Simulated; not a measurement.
**C2H10Al2O2: a spread of methods and bases**

Aim: run C2H10Al2O2 under a spread of inputs, and see what each costs and gives.

Computed with an electronic-structure code, Gaussian basis. Level: the settings change from run to run.

### 1 The geometry

The geometry comes from an earlier relaxation with PBE0-D4 in a triple-zeta def2 set; it is a stationary point, not always the lowest conformer.

SMILES `C[O+]1[AlH2-][O+](C)[AlH2-]1`, 16 atoms, charge 0, spin multiplicity 1.

Atoms are counted from 1 here; the program's logs count them from 0.

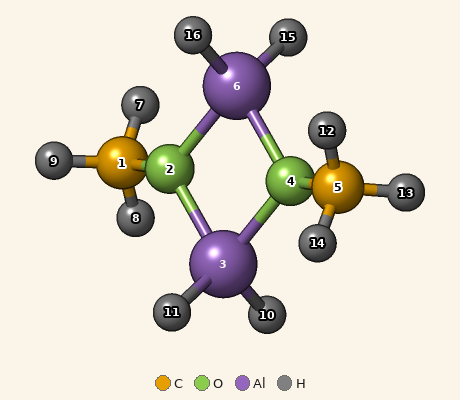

The structure; carbon amber, oxygen green, aluminium purple, hydrogen grey; atoms are numbered from 1 in the order of the file.

### 2 r2SCAN/def2-mTZVP

Options: unrestricted orbitals, relativity set to scalar.

in.yaml reads:

```yaml
crystal:
  periodic: [false, false, false]
  atoms:
    - {symbol: C, position_ang: [-0.290126, -1.026818, 2.348111]}
    - {symbol: O, position_ang: [0.028675, -0.328169, 1.156961]}
    - {symbol: Al, position_ang: [0.983770, -0.951117, -0.293889]}
    - {symbol: O, position_ang: [-0.028699, 0.327900, -1.156834]}
    - {symbol: C, position_ang: [0.290308, 1.026425, -2.348041]}
    - {symbol: Al, position_ang: [-0.983681, 0.950935, 0.294092]}
    - {symbol: H, position_ang: [-1.337127, -0.858527, 2.611016]}
    - {symbol: H, position_ang: [-0.138948, -2.099413, 2.204289]}
    - {symbol: H, position_ang: [0.346540, -0.678779, 3.164200]}
    - {symbol: H, position_ang: [0.552960, -2.453707, -0.575537]}
    - {symbol: H, position_ang: [2.507491, -0.505042, -0.338160]}
    - {symbol: H, position_ang: [0.091722, 2.093149, -2.220445]}
    - {symbol: H, position_ang: [-0.311764, 0.644256, -3.174935]}
    - {symbol: H, position_ang: [1.349446, 0.898934, -2.583963]}
    - {symbol: H, position_ang: [-2.507838, 0.506437, 0.337913]}
    - {symbol: H, position_ang: [-0.552739, 2.453525, 0.575230]}
basis:
  gaussian: {orbitals: def2-mTZVP}
magnetization: {spin_polarized: true, initial_magnetization: 0}
hamiltonian: {xc: {name: r2SCAN}, pseudopotentials: {relativity: scalar}}
output: {forces: true}
```

Run with:

```
$ dft run in.yaml --threads 4 --pin off --events-out ev --progress --plain --max-ram 11315MiB
```

What it wrote, cut to the lines that bear on the results:

```text
Functional definition: r2SCAN
  name "r2SCAN"
  cite "Furness, Kaplan, Ning, Perdew & Sun, J. Phys. Chem. Lett. 11, 8208 (2020) doi:10.1021/acs.jpclett.0c02405"
  cite "Furness, Kaplan, Ning, Perdew & Sun, J. Phys. Chem. Lett. 11, 9248 (2020) doi:10.1021/acs.jpclett.0c03077"
  parent r2scan
[...]
1574 factors; their error is unknown
[...]
mean field -19550.87695152 eV, -718.4814759078 hartree, gradient 1.5e-5 eV, S^2 0.000000; 0 other end points of the search recorded, 0 dependent functions left out
[...]
reference -19550.87697172 eV, -718.4814766503 hartree; 32, 32 occupied and 128, 128 virtual orbitals, 1574 factors
Total energy: -19550.87697172 eV, -718.4814766503 hartree
Relativity: scalar
Atom 0 at    -0.290126    -1.026818     2.348111 Å, force    -0.099034    -0.218314     0.361860 eV/Å
Atom 1 at     0.028675    -0.328169     1.156961 Å, force     0.102896     0.214983    -0.327828 eV/Å
Atom 2 at     0.983770    -0.951117    -0.293889 Å, force     0.110319    -0.105104    -0.033034 eV/Å
Atom 3 at    -0.028699     0.327900    -1.156834 Å, force    -0.105361    -0.211980     0.327829 eV/Å
Atom 4 at     0.290308     1.026425    -2.348041 Å, force     0.100330     0.214167    -0.361498 eV/Å
Atom 5 at    -0.983681     0.950935     0.294092 Å, force    -0.108644     0.106017     0.029362 eV/Å
Atom 6 at    -1.337127    -0.858527     2.611016 Å, force    -0.015006    -0.005489     0.016636 eV/Å
Atom 7 at    -0.138948    -2.099413     2.204289 Å, force    -0.001435    -0.019243     0.012112 eV/Å
Atom 8 at     0.346540    -0.678779     3.164200 Å, force     0.005597    -0.003023     0.027983 eV/Å
Atom 9 at     0.552960    -2.453707    -0.575537 Å, force    -0.002341    -0.017362     0.000364 eV/Å
Atom 10 at     2.507491    -0.505042    -0.338160 Å, force     0.016521     0.003097    -0.005521 eV/Å
Atom 11 at     0.091722     2.093149    -2.220445 Å, force     0.000115     0.021680    -0.010252 eV/Å
Atom 12 at    -0.311764     0.644256    -3.174935 Å, force    -0.007426     0.001438    -0.029780 eV/Å
Atom 13 at     1.349446     0.898934    -2.583963 Å, force     0.017884     0.005173    -0.015759 eV/Å
Atom 14 at    -2.507838     0.506437     0.337913 Å, force    -0.016459    -0.003997     0.006464 eV/Å
Atom 15 at    -0.552739     2.453525     0.575230 Å, force     0.002044     0.017956     0.001061 eV/Å
Dipole moment:     0.000052    -0.000493     0.000399 e Å
```

It took 8.5 s on 4 threads of Arm Neoverse V2, shared host.

Largest force 0.434 eV/Å, dipole 0.00 D, ⟨S²⟩ 0.000.

### 3 revPBE0/6-31++G**

This run has unrestricted orbitals, atoms shaken by 0.03 Å.

in.yaml reads:

```yaml
crystal:
  periodic: [false, false, false]
  atoms:
    - {symbol: C, position_ang: [-0.302633, -1.028816, 2.295960]}
    - {symbol: O, position_ang: [-0.007366, -0.321051, 1.120405]}
    - {symbol: Al, position_ang: [0.979744, -0.944457, -0.307202]}
    - {symbol: O, position_ang: [-0.046873, 0.404861, -1.103208]}
    - {symbol: C, position_ang: [0.284121, 1.016868, -2.353157]}
    - {symbol: Al, position_ang: [-0.965800, 0.966083, 0.302047]}
    - {symbol: H, position_ang: [-1.325268, -0.808598, 2.627880]}
    - {symbol: H, position_ang: [-0.137952, -2.068028, 2.243089]}
    - {symbol: H, position_ang: [0.378333, -0.708150, 3.171384]}
    - {symbol: H, position_ang: [0.543919, -2.454877, -0.544910]}
    - {symbol: H, position_ang: [2.498434, -0.552922, -0.353633]}
    - {symbol: H, position_ang: [0.048203, 2.095970, -2.190270]}
    - {symbol: H, position_ang: [-0.343734, 0.616012, -3.197959]}
    - {symbol: H, position_ang: [1.306978, 0.884430, -2.587998]}
    - {symbol: H, position_ang: [-2.476534, 0.512808, 0.319560]}
    - {symbol: H, position_ang: [-0.608980, 2.419117, 0.542781]}
basis:
  gaussian: {orbitals: "6-31++G**"}
magnetization: {spin_polarized: true, initial_magnetization: 0}
hamiltonian: {xc: {name: revPBE0}}
```

Launched as before.

What it wrote, cut to the lines that bear on the results:

```text
Functional definition: revPBE0
  name "revPBE0"
  cite "Zhang & Yang, Phys. Rev. Lett. 80, 890 (1998) doi:10.1103/PhysRevLett.80.890"
  cite "Adamo & Barone, J. Chem. Phys. 110, 6158 (1999) doi:10.1063/1.478522"
  cite "Perdew, Burke & Ernzerhof, Phys. Rev. Lett. 77, 3865 (1996) doi:10.1103/PhysRevLett.77.3865"
[...]
1858 factors; their error is unknown
[...]
mean field -19521.77604046 eV, -717.4120371520 hartree, gradient 1.8e-5 eV, S^2 0.000000; 0 other end points of the search recorded, 0 dependent functions left out
reference -19521.77614189 eV, -717.4120408795 hartree; 32, 32 occupied and 150, 150 virtual orbitals, 1858 factors
Total energy: -19521.77614189 eV, -717.4120408795 hartree
```

Run time: 6.5 s. Hardware: 4 threads of Arm Neoverse V2, shared host; peak memory 0.83 GiB.

⟨S²⟩ 0.000.

### 4 wB97/cc-pVDZ

Options: unrestricted orbitals, atoms shaken by 0.15 Å, high accuracy.

in.yaml reads:

```yaml
crystal:
  periodic: [false, false, false]
  atoms:
    - {symbol: C, position_ang: [-0.154800, -1.199411, 2.265125]}
    - {symbol: O, position_ang: [-0.012659, -0.243705, 1.172284]}
    - {symbol: Al, position_ang: [0.733827, -0.987056, -0.581993]}
    - {symbol: O, position_ang: [0.006993, 0.259277, -1.216742]}
    - {symbol: C, position_ang: [0.445428, 0.988204, -2.394849]}
    - {symbol: Al, position_ang: [-0.956921, 1.120253, 0.288635]}
    - {symbol: H, position_ang: [-1.277554, -0.996630, 2.763114]}
    - {symbol: H, position_ang: [-0.268650, -2.048027, 2.181293]}
    - {symbol: H, position_ang: [0.383443, -0.764108, 3.093603]}
    - {symbol: H, position_ang: [0.395981, -2.411525, -0.562010]}
    - {symbol: H, position_ang: [2.411055, -0.517412, -0.399300]}
    - {symbol: H, position_ang: [0.029154, 2.170926, -2.247530]}
    - {symbol: H, position_ang: [-0.439776, 0.820422, -3.128938]}
    - {symbol: H, position_ang: [1.460701, 0.870380, -2.440146]}
    - {symbol: H, position_ang: [-2.464443, 0.315068, 0.367122]}
    - {symbol: H, position_ang: [-0.635073, 2.401583, 0.829244]}
basis:
  gaussian: {orbitals: cc-pVDZ}
magnetization: {spin_polarized: true, initial_magnetization: 0}
hamiltonian: {xc: {name: wB97}}
accuracy: high
output: {forces: true}
```

Launched as before.

What it wrote, cut to the lines that bear on the results:

```text
Functional definition: wB97
  name "wB97"
  cite "Chai & Head-Gordon, J. Chem. Phys. 128, 084106 (2008) doi:10.1063/1.2834918"
  cite "Becke, J. Chem. Phys. 107, 8554 (1997) doi:10.1063/1.475007"
[...]
  # The coefficients of nought are those of the uniform gas.
[...]
      + integral(e_c_pw_opposite_spin*poly(b97_u_opposite, 1, cos1, cos2, cos3, cos4))
3503 factors; integrals over basis functions are off by at most 3.9e-9 eV
851 factors; integrals over basis functions are off by at most 2.5e-9 eV
[...]
mean field -19521.37846780 eV, -717.3974266260 hartree, gradient 8.3e-8 eV, S^2 0.000000; 0 other end points of the search recorded, 0 dependent functions left out
[...]
reference -19521.37846638 eV, -717.3974265741 hartree; 32, 32 occupied and 110, 110 virtual orbitals, 3503 factors
Total energy: -19521.37846638 eV, -717.3974265741 hartree
[...]
Atom 6 at    -1.277554    -0.996630     2.763114 Å, force     2.201415    -0.203158    -1.302222 eV/Å
Atom 7 at    -0.268650    -2.048027     2.181293 Å, force    -0.646775   -16.990104    -2.981746 eV/Å
Atom 8 at     0.383443    -0.764108     3.093603 Å, force     1.175690    -0.664489     0.412204 eV/Å
Atom 9 at     0.395981    -2.411525    -0.562010 Å, force    -0.706339    -1.950978    -0.349764 eV/Å
Atom 10 at     2.411055    -0.517412    -0.399300 Å, force    -1.090178    -0.508682    -0.544077 eV/Å
Atom 11 at     0.029154     2.170926    -2.247530 Å, force     2.117623    -2.652452     0.096323 eV/Å
Atom 12 at    -0.439776     0.820422    -3.128938 Å, force     2.566109    -0.767552    -0.106522 eV/Å
Atom 13 at     1.460701     0.870380    -2.440146 Å, force     3.148322    -0.223026    -1.302857 eV/Å
Atom 14 at    -2.464443     0.315068     0.367122 Å, force     0.708172     1.023894    -0.445236 eV/Å
Atom 15 at    -0.635073     2.401583     0.829244 Å, force     0.727745     2.699864     0.410266 eV/Å
Dipole moment:    -0.139081     0.295830    -0.461923 e Å
```

It took 45 s on 4 threads of Arm Neoverse V2, shared host; peak memory 1.7 GiB.

Largest force 20.584 eV/Å, dipole 2.72 D, ⟨S²⟩ 0.000.

### 5 RPBE/cc-pVDZ

Set apart from the defaults: density fitting with cc-pVTZ-jkfit, D4 dispersion.

in.yaml reads:

```yaml
crystal:
  periodic: [false, false, false]
  atoms:
    - {symbol: C, position_ang: [-0.290126, -1.026818, 2.348111]}
    - {symbol: O, position_ang: [0.028675, -0.328169, 1.156961]}
    - {symbol: Al, position_ang: [0.983770, -0.951117, -0.293889]}
    - {symbol: O, position_ang: [-0.028699, 0.327900, -1.156834]}
    - {symbol: C, position_ang: [0.290308, 1.026425, -2.348041]}
    - {symbol: Al, position_ang: [-0.983681, 0.950935, 0.294092]}
    - {symbol: H, position_ang: [-1.337127, -0.858527, 2.611016]}
    - {symbol: H, position_ang: [-0.138948, -2.099413, 2.204289]}
    - {symbol: H, position_ang: [0.346540, -0.678779, 3.164200]}
    - {symbol: H, position_ang: [0.552960, -2.453707, -0.575537]}
    - {symbol: H, position_ang: [2.507491, -0.505042, -0.338160]}
    - {symbol: H, position_ang: [0.091722, 2.093149, -2.220445]}
    - {symbol: H, position_ang: [-0.311764, 0.644256, -3.174935]}
    - {symbol: H, position_ang: [1.349446, 0.898934, -2.583963]}
    - {symbol: H, position_ang: [-2.507838, 0.506437, 0.337913]}
    - {symbol: H, position_ang: [-0.552739, 2.453525, 0.575230]}
basis:
  gaussian: {orbitals: cc-pVDZ, fitting: {mean_field: cc-pVTZ-jkfit}}
hamiltonian: {xc: {name: RPBE}, dispersion: d4}
```

Same command.

What it wrote:

```text
Functional definition: RPBE
  name "RPBE"
  cite "Hammer, Hansen & Nørskov, Phys. Rev. B 59, 7413 (1999) doi:10.1103/PhysRevB.59.7413"
  cite "Perdew, Burke & Ernzerhof, Phys. Rev. Lett. 77, 3865 (1996) doi:10.1103/PhysRevLett.77.3865"
  parameter kappa = 0.804
  parameter beta = 0.06672455060314922
  exchange = rpbe_x(kappa = kappa, mu = beta*pi^2/3)
  correlation = pbe_c(beta = beta)
858 factors; integrals over basis functions are off by at most 1.0e-1 eV
mean field evaluation 1: about -19516.4291 eV, gradient 6.8e1 eV
mean field evaluation 2: about -19496.4277 eV, gradient 1.2e2 eV
mean field evaluation 4: about -19526.4303 eV, gradient 6.8e0 eV
mean field evaluation 8: about -19526.5232 eV, gradient 4.8e-2 eV
mean field -19526.52319038 eV, -717.5864916936 hartree, gradient 1.6e-5 eV, S^2 0.000000; 0 other end points of the search recorded, 0 dependent functions left out
reference -19526.52324492 eV, -717.5864936980 hartree; 32, 32 occupied and 110, 110 virtual orbitals, 858 factors
Total energy: -19527.77504547 eV, -717.6324965196 hartree
```

Run time: 1.5 s. Hardware: 4 threads of Arm Neoverse V2, shared host.

[end of part 1 of 2]
